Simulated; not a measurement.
Single-point calculation of C₅Si₄

The run: single-point calculation of C₅Si₄. Method and program: RKS PBE0-D4/def2-TZVP.

The geometry comes from this level: PBE0-D4/def2-SVP.

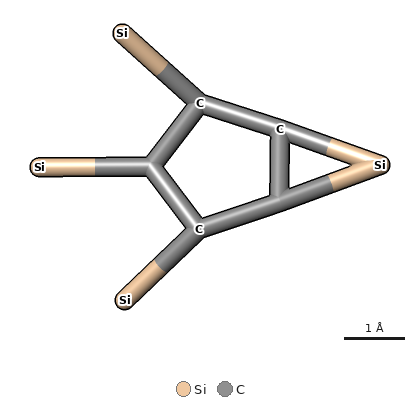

The structure as given in the input (stick view, seen on its broad side). Bond lengths as drawn: C–C 1.42 to 1.44 Å and C–Si 1.81 to 1.87 Å.

**Input**
```yaml
crystal:
  periodic: [false, false, false]
  atoms:
    - {symbol: Si, position_ang: [-2.148094, -0.347148, -1.507976]}
    - {symbol: Si, position_ang: [-0.044930, 1.035259, -2.336755]}
    - {symbol: Si, position_ang: [-1.954547, -1.372300, 0.916235]}
    - {symbol: Si, position_ang: [2.484133, 0.414690, 1.759763]}
    - {symbol: C, position_ang: [0.711733, 0.142984, 1.371081]}
    - {symbol: C, position_ang: [0.700573, 0.125346, -0.961485]}
    - {symbol: C, position_ang: [-0.645382, -0.121517, 0.995505]}
    - {symbol: C, position_ang: [-0.624586, -0.107071, -0.444816]}
    - {symbol: C, position_ang: [1.521099, 0.229756, 0.208438]}
basis:
  gaussian: {orbitals: def2-TZVP, initial_orbitals: start.molden}
hamiltonian: {xc: pbe0, dispersion: d4}
scf: {omitted_lower_state_checks: [starts]}
output: {orbitals: {seedname: orbitals}}
```

Run on 4 threads of Intel Xeon, 63 GiB of memory available, shared host.

Launched with:
```bash
dft run in.yaml --threads 4 --pin off --events-out ev --progress --plain --max-ram 4787MiB
```

**What the program printed**
```
Functional definition: PBE0
  name "PBE0"
  cite "Adamo & Barone, J. Chem. Phys. 110, 6158 (1999) doi:10.1063/1.478522"
  cite "Perdew, Burke & Ernzerhof, Phys. Rev. Lett. 77, 3865 (1996) doi:10.1103/PhysRevLett.77.3865"
  parent pbe
  parameter a = 0.25
  parameter kappa = 0.804
  parameter beta = 0.06672455060314922
  exchange = (1 - a)*pbe_x(kappa = kappa, mu = beta*pi^2/3) + a*exact_x
  correlation = pbe_c(beta = beta)
these checks for a lower state are left out or cut short: starts
1972 factors; their error is unknown
mean field evaluation 1: about -36665.7028 eV, gradient 1.6e2 eV
mean field evaluation 2: about -36670.5079 eV, gradient 4.8e0 eV
mean field evaluation 4: about -36670.6862 eV, gradient 5.7e-1 eV
mean field evaluation 8: about -36670.6867 eV, gradient 2.1e-5 eV
mean field -36670.68673357 eV, -1347.6228811746 hartree, gradient 2.1e-5 eV, S^2 0.000000; 0 other end points of the search recorded, 0 dependent functions left out
reference -36670.68676554 eV, -1347.6228823495 hartree; 43, 43 occupied and 260, 260 virtual orbitals, 1972 factors
Total energy: -36671.22958459 eV, -1347.6428305816 hartree
Checks for a lower state left out: starts
```

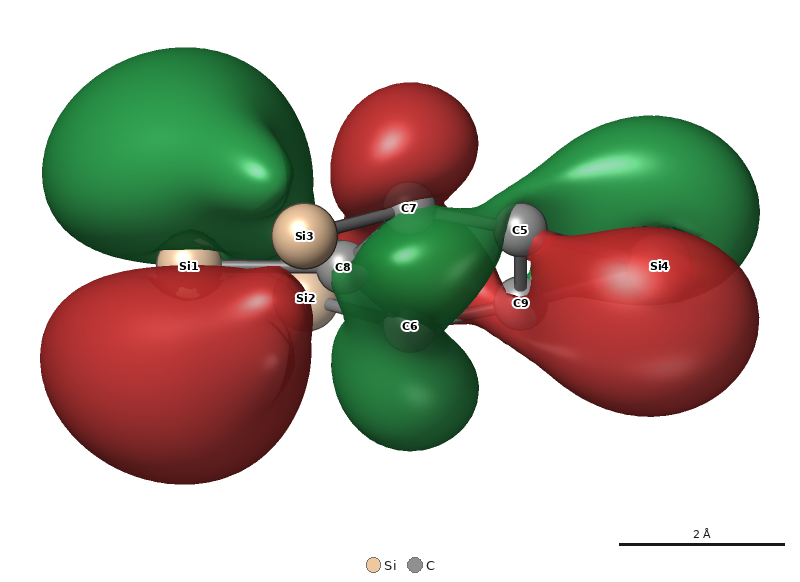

The LUMO at ±0.05 Å⁻³ᐟ² (green and red are the two phases), seen from the side. By Hirshfeld shares it lies mainly on Si1 (55 %) and Si4 (10 %). Its energy is −3.50 eV.

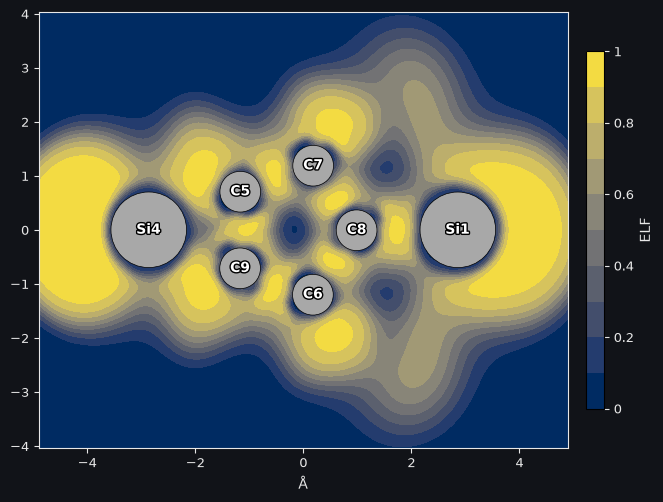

ELF on the plane of atoms Si1, C8 and C7. Grey discs, where drawn, cover atomic cores. C–Si (1.83 Å): the ELF peaks at about 0.80 between the atoms (a covalent bond). C–Si (1.87 Å): the ELF peaks at about 0.95 between the atoms, which marks a covalent bond.

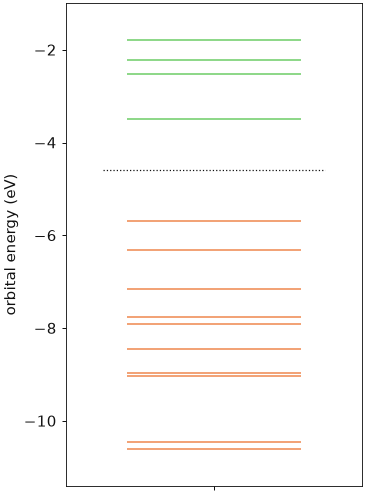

Orbital energies near the frontier; the dotted line parts filled from empty levels, and levels within 0.02 eV of each other stand side by side. Highest filled −5.70 eV, lowest empty −3.50 eV, 2.20 eV apart.

**Key numbers**

| quantity | value |
| --- | --- |
| outcome | converged |
| total energy | −36671.2296 eV |
| mean-field energy | −36670.6868 eV |
| dispersion energy | −0.5428 eV |
| SCF solution under orbital rotations | stable |
| HOMO | −5.70 eV |
| LUMO | −3.50 eV |
| wall time | 6.5 s (CPU time 23 s) |
| peak memory | 1.3 GiB |
